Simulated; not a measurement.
## Run report: MoS$_{2}$O$_{2}$ (charge −2), single-point calculation

MoS$_{2}$O$_{2}$, charge −2, computed with RHF-MP2, frozen core/def2-TZVPD.

The geometry comes from this level: PBE-D4/def2-SVPD.

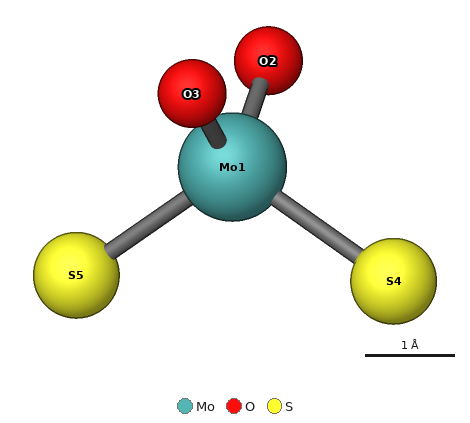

**Figure 1.** The input geometry (ball-and-stick view, seen at a tilt; atoms are numbered from 1 in the order of the input). Sticks mark near contacts. Bond lengths as drawn: Mo–O 1.75 Å and Mo–S 2.28 Å.

### The input
```yaml
crystal:
  periodic: [false, false, false]
  atoms:
    - {symbol: Mo, position_ang: [0.080012, -0.000292, 0.055903]}
    - {symbol: O, position_ang: [0.111829, -0.015912, 1.805552]}
    - {symbol: O, position_ang: [1.733875, 0.007911, -0.516081]}
    - {symbol: S, position_ang: [-0.966510, 1.892816, -0.656032]}
    - {symbol: S, position_ang: [-0.959206, -1.884523, -0.689343]}
basis:
  gaussian: {orbitals: def2-TZVPD, initial_orbitals: start.molden}
total_charge: -2
correlation: {method: mp2}
scf: {omitted_lower_state_checks: [starts]}
output: {orbitals: {seedname: orbitals}}
```

Command:
```bash
dft run in.yaml --threads 4 --pin off --events-out ev --progress --plain --max-ram 3916MiB
```

### Output
```
Functional definition: HF
  name "HF"
  cite "Fock, Z. Phys. 61, 126 (1930) doi:10.1007/BF01340294"
  parent pbe
  exchange = exact_x
  correlation = 0
these checks for a lower state are left out or cut short: starts
1401 factors; integrals over basis functions are off by at most 1.3e-3 eV
mean field evaluation 1: about -27548.8647 eV, gradient 3.7e1 eV
mean field evaluation 2: about -27550.1043 eV, gradient 1.9e0 eV
mean field evaluation 4: about -27550.6732 eV, gradient 2.8e0 eV
mean field evaluation 8: about -27550.6873 eV, gradient 1.1e-3 eV
mean field -27550.68729529 eV, -1012.4690835753 hartree, gradient 2.5e-6 eV, S^2 0.000000; 0 other end points of the search recorded, 0 dependent functions left out
12 core orbitals not correlated: weight in the atoms' cores, before any rotation towards them, 1.000 or more for the frozen orbitals, at most 0.000 for the correlated occupied ones
reference -27550.68729529 eV, -1012.4690835753 hartree; 20, 20 occupied and 180, 180 virtual orbitals, 1401 factors
second order -38.63662761 eV of doubles, -0.00000000 eV of singles
Total energy: -27589.32392290 eV, -1013.8889534511 hartree
Checks for a lower state left out: starts
```

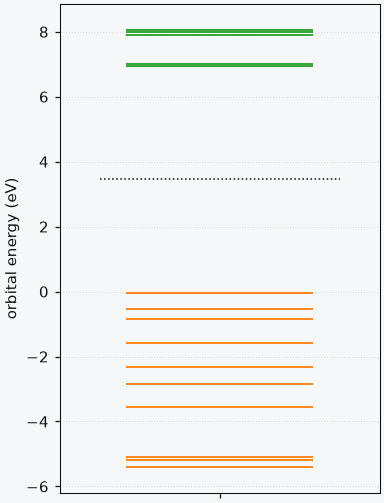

**Figure 2.** Orbital energies near the frontier; the dotted line parts filled from empty levels, and levels within 0.02 eV of each other stand side by side. Highest filled −0.04 eV, lowest empty 6.95 eV, 6.99 eV apart.

### Summary

```csv
quantity,value
outcome,converged
total energy,−27589.3239 eV
mean-field energy,−27550.6873 eV
SCF solution under orbital rotations,stable
HOMO,−0.04 eV
LUMO,6.95 eV
hardware,"4 threads of Arm Neoverse V2, 23 GiB of memory available, shared host"
wall time,2.9 s (CPU time 10 s)
peak memory,0.5 GiB
```

### Remarks

A multiply charged ion in the gas phase: its levels are not those in solution or in a crystal.
